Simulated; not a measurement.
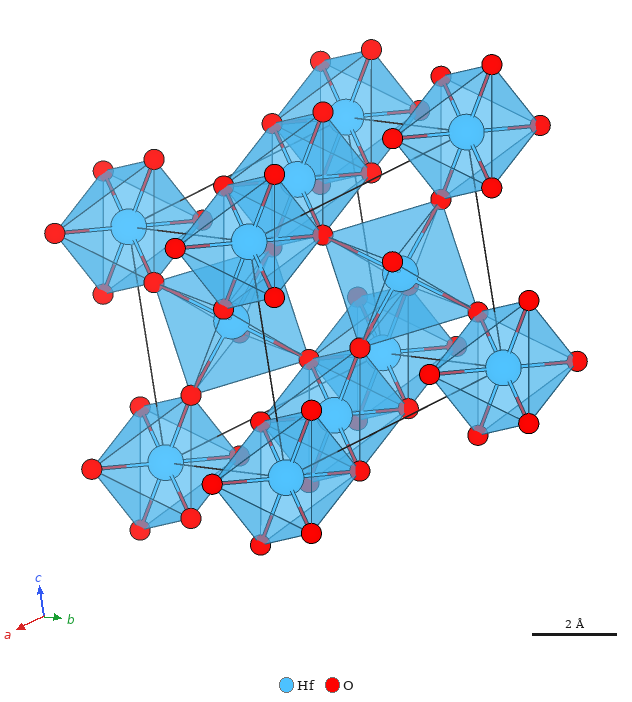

*The input geometry (polyhedral view of the cell of the calculation, seen at an oblique angle; polyhedra are completed across the faces of the cell). An atom can appear more than once, as a periodic image.*

Single-point calculation of HfO₂

HfO₂ (P4₂/mnm, 12 atoms in the cell), computed with DFT r2SCAN, scalar-relativistic, plane waves, PAW, no spin polarisation.

The structure derives from a Materials Project entry. It belongs to a series of runs on one base structure; here: band edges sought over the zone.

## Output
```
Engine: dft, x86_64-unknown-linux-gnu
Pseudopotentials: kind: paw
Pseudopotential: Hf, paw, valence charge 26, recommended cutoff 500 eV (meta_gga), Hf.paw
Pseudopotential: O, paw, valence charge 6, recommended cutoff 500 eV (meta_gga), O.paw
Functional definition: r2SCAN
  parameter k0 = 0.174
  parameter k1 = 0.065
  parameter a1 = 4.9479
  exchange = r2scan_x(k0 = k0, k1 = k1, a1 = a1)
  correlation = r2scan_c
Crystal: 12 atoms, lattice volume = 150.765 Å³
Basis set: ecut = 500 eV, 3875 PW (Γ), exchange–correlation on 180×180×180 points (64 copies of the dense FFT grid, shifted against one another)
Bands: 92, of which v1, the nominal top of the filled ones, is band 76 counted from 1 (75 counted from 0)
Symmetry: 32 space group operations
Space group: P42/mnm (ITA 136), of the structure as read, at distance tolerance 5.3e-5 Å
k-points: 59 of 512
Non-local potential: Hf, projectors of the file, l = 0: 3, l = 1: 2, l = 2: 2, l = 3: 3
Non-local potential: O, projectors of the file, l = 0: 2, l = 1: 2, l = 2: 1
PAW form: soft (Blöchl's): semilocal exchange-correlation on the pseudo side does not see the compensation charge
PAW frozen core: Hf, regenerated for the run's functional (the file was generated under x = pbe(κ = 0.804, μ = 0.2195149727645171), c = pbe(β = 0.06672455060314922))
PAW frozen core: O, regenerated for the run's functional (the file was generated under x = pbe(κ = 0.804, μ = 0.2195149727645171), c = pbe(β = 0.06672455060314922))
PAW one-centre angular grid: Hf, 974 points (default); XC on 160 Gauss nodes
PAW one-centre angular grid: O, 302 points (default); XC on 160 Gauss nodes
Initial density: read from a saved state, or passed on in memory by an earlier SCF of this step, an earlier step, the calling program or the single point that the run made first
Initial wavefunctions: pseudopotential atomic-orbital guess
Functional: x = r2scan, c = r2scan; τ floored in thin density (d = 2e-4 eV/Å³)
iter 1 solved again at ethr=6.11e-8 eV; its pass at ethr=3.10e-3 eV (dr2=9.29e-5 eV) is discarded
SCF iter   1: F=—  HF=-67505.243242 eV  |F-HF|=—  |Δ(HF+E_count)|=         —  Δρ=5.85e-7  dr2=2.36e-10  dr2_τ=1.78e-10  ethr=6.11e-8  ⟨swp⟩=3.1  Hψ=32585  notcnv=0
eigensolver tolerance schedule: the retry pair's looser diagonalisation over-reported the residual by 393930.24 of it (diagonalisation noise at an unbounded share of the residual, at the tolerance the schedule requests for it); recorded, not acted on — ethr = c·dr2/N_el stays at c = 1.0e-1
preconditioner: auto → Resta (q_TF=auto, 2.732 Å⁻¹)  ε∞=4.7  [insulator: Δε(μ)=4.531 eV  Ē_g=18.809 eV  σ=0.100 eV  W_gap=1.00  n_scr=54 (ndim 8)  ℏωp=36.3 eV  f_vac=0.095  D(μ)=0.00/eV (n_scr^D=0)  ε∞_Penn≈4.7]
SCF iter   2: F=-67505.243241 eV  HF=-67505.243241 eV  |F-HF|=1.46e-11  |Δ(HF+E_count)|=   1.21e-7  Δρ=1.39e-7  dr2=4.19e-11  dr2_τ=6.81e-11  ethr=1.00e-12  ⟨swp⟩=7.4  Hψ=21623  notcnv=0
SCF 1 converged in 2 iterations: F = -67505.243241 eV  dr2 = 4.19e-11
  greatest PAW one-centre occupation: 0.999 electrons in one spin orbital (limit 2), on the Hf atom at site 1 (counted from 0), in its partial waves of l = 3
NSCF: frozen V_eff on 30 k-points
NSCF: frozen V_eff on 30 k-points
NSCF: frozen V_eff on 30 k-points
NSCF: frozen V_eff on 23 k-points
NSCF: frozen V_eff on 4 k-points
NSCF: frozen V_eff on 3 k-points
NSCF: frozen V_eff on 3 k-points
NSCF: frozen V_eff on 3 k-points
NSCF: frozen V_eff on 3 k-points
SCF converged after 2 iterations
Free energy (F): -67505.243241 eV
Harris-Foulkes:  -67505.243241 eV  (|F-HF|=1.46e-11)
Internal energy: -67505.243241 eV  (E = F + TS)
E sigma→0 (E₀):  -67505.243241 eV
Fermi energy:    14.279612 eV
--- Per-component energies (eV) ---
  E_band       = -364.126817
  E_kinetic    = 3093.519375
  E_local      = -26053.176011  (includes V_loc(G=0)·N_el)
  E_nonlocal   = -4608.045950
  E_hartree    = 11858.378791
  E_xc         = -1721.379484
  E_vxc        = -2018.704190  (∫ρ·V_xc dr)
  E_paw        = -29088.534075  (= ΣΔE_a)
  E_vpaw       = 5393.942043  (= ΣTr[D̂ρ^β])
  E_aug_tail   = 0.008084  (compensation charges beyond the density's cutoff)
  E_vtau       = 111.571845  (kinetic-family band-sum trace: ∫τ·v_τ [+ j·A + Jᵃ·Aᵃ] dr)
  E_ewald      = -20987.044532
  E_core_change = 1.030560  (= ΣΔE_core)
  E_smearing   = -0.000000  (= −TS)
  E_closure    = 0.000000  (closes the sum)
  Σ components = -67505.243241   (vs F -67505.243241, Δ=0.00e0)
--- Forces (eV/Å), atoms counted from 1 ---
  atom   1  Hf    -0.00000000     0.00000000    -0.00000000
  atom   2  Hf    -0.00000000     0.00000000    -0.00000000
  atom   3  Hf    -0.00000000     0.00000000     0.00000000
  atom   4  Hf     0.00000000     0.00000000     0.00000000
  atom   5  O     -0.00001810     0.00001810     0.00000000
  atom   6  O     -0.00001810     0.00001810    -0.00000000
  atom   7  O      0.00001810     0.00001810    -0.00000000
  atom   8  O      0.00001810     0.00001810     0.00000000
  atom   9  O     -0.00001810    -0.00001810     0.00000000
  atom  10  O     -0.00001810    -0.00001810     0.00000000
  atom  11  O      0.00001810    -0.00001810    -0.00000000
  atom  12  O      0.00001810    -0.00001810     0.00000000
  max |Σ_I F_I| component: 3.25e-18 eV/Å
--- Stress (GPa, compression-positive) ---
       -0.001968       0.000000      -0.000000
        0.000000      -0.001968       0.000000
       -0.000000       0.000000      -0.007783
  P = ⅓ Tr σ = -0.0039 GPa (-0.039 kbar)
--- Band table (eV; the first three rows and the last of 59) ---
  k-point 0: bands = ["-49.9363", "-49.9262", "-49.9106", "-49.9106", "-18.3961", "-18.3961", "-18.2364", "-18.2364", "-17.9934", "-17.9934", "-17.9708", "-17.9708", "-17.9245", "-17.9245", "-17.8030", "-17.7423", "-6.5878", "-5.8449", "-5.5004", "-5.5004", "-5.1043", "-5.1043", "-4.7471", "-4.7471", "1.6979", "1.6979", "1.7076", "1.7445", "1.7445", "1.7452", "1.7497", "1.7497", "1.7506", "1.7506", "1.7528", "1.7528", "1.7554", "1.7554", "1.7581", "1.7581", "1.7603", "1.7603", "1.7776", "1.7843", "1.7946", "1.7946", "1.8017", "1.8038", "1.8038", "1.8066", "1.8794", "1.8794", "6.5256", "6.9690", "7.7060", "7.9310", "7.9310", "8.0305", "8.0305", "8.4449", "8.4449", "8.8989", "8.8989", "9.9818", "9.9818", "10.1773", "10.1773", "10.3930", "10.9486", "10.9486", "11.3396", "11.5266", "11.5266", "11.6045", "11.6045", "12.0139", "16.5453", "16.6891", "17.6844", "17.6844", "17.7847", "18.1612", "18.1612", "18.4199", "18.4199", "18.9770", "18.9903", "18.9903", "20.4555", "20.9118", "21.9439", "21.9439"]
  k-point 1: bands = ["-49.9359", "-49.9266", "-49.9106", "-49.9106", "-18.4025", "-18.4025", "-18.2272", "-18.2263", "-17.9864", "-17.9864", "-17.9700", "-17.9700", "-17.9363", "-17.9353", "-17.8007", "-17.7446", "-6.5296", "-5.8190", "-5.5870", "-5.5870", "-5.0147", "-5.0147", "-4.8106", "-4.7853", "1.7004", "1.7019", "1.7094", "1.7406", "1.7406", "1.7445", "1.7500", "1.7502", "1.7502", "1.7502", "1.7532", "1.7532", "1.7549", "1.7549", "1.7571", "1.7571", "1.7627", "1.7627", "1.7779", "1.7841", "1.7861", "1.7861", "1.8008", "1.8059", "1.8169", "1.8169", "1.8664", "1.8695", "6.6568", "7.0706", "7.7135", "7.7135", "7.8006", "8.2605", "8.2605", "8.4559", "8.4617", "8.9216", "8.9216", "10.0065", "10.0065", "10.0579", "10.1391", "10.3893", "10.9096", "10.9096", "11.2643", "11.3644", "11.4588", "11.4588", "11.4883", "11.9620", "16.6564", "16.7703", "17.4616", "17.4616", "17.8772", "18.2383", "18.2515", "18.6045", "18.6045", "19.0287", "19.0287", "19.1893", "20.3272", "21.0257", "21.9423", "21.9423"]
  k-point 2: bands = ["-49.9348", "-49.9277", "-49.9107", "-49.9107", "-18.4170", "-18.4170", "-18.2013", "-18.1983", "-17.9739", "-17.9739", "-17.9686", "-17.9653", "-17.9647", "-17.9647", "-17.7941", "-17.7511", "-6.3643", "-5.7554", "-5.7275", "-5.7275", "-4.9769", "-4.8903", "-4.8671", "-4.8671", "1.7083", "1.7134", "1.7145", "1.7336", "1.7336", "1.7422", "1.7488", "1.7488", "1.7508", "1.7514", "1.7534", "1.7534", "1.7536", "1.7536", "1.7572", "1.7572", "1.7654", "1.7654", "1.7787", "1.7796", "1.7796", "1.7834", "1.7990", "1.8038", "1.8344", "1.8344", "1.8349", "1.8438", "7.0131", "7.3471", "7.5164", "7.5164", "8.0825", "8.4082", "8.4082", "8.4850", "8.5013", "9.0920", "9.0920", "9.7510", "9.9668", "10.0600", "10.0600", "10.3964", "10.7536", "10.7811", "10.7811", "11.0684", "11.2869", "11.3026", "11.3026", "11.8093", "16.9003", "16.9513", "17.1128", "17.1128", "18.1471", "18.4363", "18.4724", "18.7946", "18.7946", "19.1897", "19.1897", "19.7388", "19.9803", "21.3577", "21.9098", "21.9098"]
  k-point 58: bands = ["-49.9312", "-49.9312", "-49.9107", "-49.9107", "-18.3976", "-18.3976", "-18.2562", "-18.2562", "-17.9890", "-17.9890", "-17.9681", "-17.9681", "-17.9126", "-17.9126", "-17.7724", "-17.7724", "-6.1525", "-6.1525", "-5.4459", "-5.4459", "-5.1777", "-5.1777", "-4.8102", "-4.8102", "1.6966", "1.6966", "1.7257", "1.7257", "1.7431", "1.7431", "1.7488", "1.7488", "1.7524", "1.7524", "1.7567", "1.7567", "1.7574", "1.7574", "1.7580", "1.7580", "1.7635", "1.7635", "1.7813", "1.7813", "1.7949", "1.7949", "1.8000", "1.8000", "1.8049", "1.8049", "1.8544", "1.8544", "6.7425", "6.7425", "8.0116", "8.0116", "8.3679", "8.3679", "8.7253", "8.7253", "8.9118", "8.9118", "9.6993", "9.6993", "9.9552", "9.9552", "9.9666", "9.9666", "10.2716", "10.2716", "10.9115", "10.9115", "11.0323", "11.0323", "11.2503", "11.2503", "16.7661", "16.7661", "18.1390", "18.1390", "18.2233", "18.2233", "18.6424", "18.6424", "18.6602", "18.6602", "19.1786", "19.1786", "21.2055", "21.2055", "22.3292", "22.3292"]
```

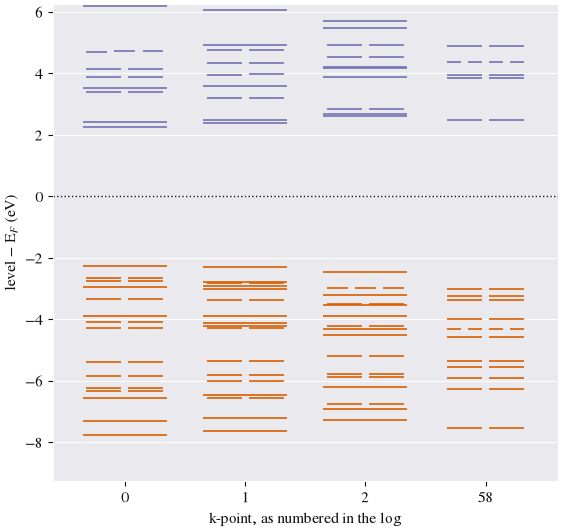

*Kohn–Sham levels near the Fermi level (dotted) at the few k-points that the log prints; levels within 0.02 eV of each other stand side by side.*

Among these points the highest filled and lowest empty levels are 4.53 eV apart, which is the gap on the mesh.

This output came from the following input.

## The input
```yaml
crystal:
  lattice:
    - [-4.838203635, 0.0, 3.220347915]
    - [4.838203635, 0.0, 3.220347915]
    - [0.0, 4.838203635, -3.220347915]
  atoms:
    - { symbol: Hf, position: [0.5, 0.5, 0.0] }
    - { symbol: Hf, position: [0.0, 0.0, 0.0] }
    - { symbol: Hf, position: [0.25, 0.75, 0.5] }
    - { symbol: Hf, position: [0.75, 0.25, 0.5] }
    - { symbol: O, position: [0.5550808171, 0.75, 0.8050808171] }
    - { symbol: O, position: [0.0550808171, 0.25, 0.8050808171] }
    - { symbol: O, position: [0.0, 0.3050808171, 0.3050808171] }
    - { symbol: O, position: [0.5, 0.8050808171, 0.3050808171] }
    - { symbol: O, position: [0.0, 0.6949191829, 0.6949191829] }
    - { symbol: O, position: [0.5, 0.1949191829, 0.6949191829] }
    - { symbol: O, position: [0.9449191829, 0.75, 0.1949191829] }
    - { symbol: O, position: [0.4449191829, 0.25, 0.1949191829] }
basis:
  ecutwfc: 500
kpoints:
  mp_grid: { grid: [8, 8, 8] }
  band_path: { path: [VBM, CBM], npoints: 2 }
hamiltonian:
  xc: r2scan
scf:
  occupations: { method: gaussian, width: 0.1 }
output:
  forces: true
  stress: true
  eigenvalues: true
checkpoint:
  read: start.run
  write: ck
  compress: false
  write_wavefunctions: false
  write_every: 100000
```

Command:
```bash
dft run input.yaml --threads 2 --pin off --max-ram 5120MiB --backend cpu --events-out ev --progress --plain --runs-dir out
```

## Summary

- outcome: converged
- space group (tolerance 0.01 Å): P4₂/mnm (136)
- electrons treated: 152
- free energy: −67505.2432 eV
- Fermi energy: 14.280 eV
- gap on the k-point mesh: 4.53 eV
- gap on the band path: 4.53 eV
- pressure: 0.00 GPa
- largest force (length of the vector): under 0.001 eV/Å
- hardware: 2 threads of AMD EPYC (Zen 5), 32 GiB of memory available, shared host
- wall time: 25 s (CPU time 49 s)
- peak memory: 1.3 GiB

Spin–orbit coupling is left out, which matters for Hf.
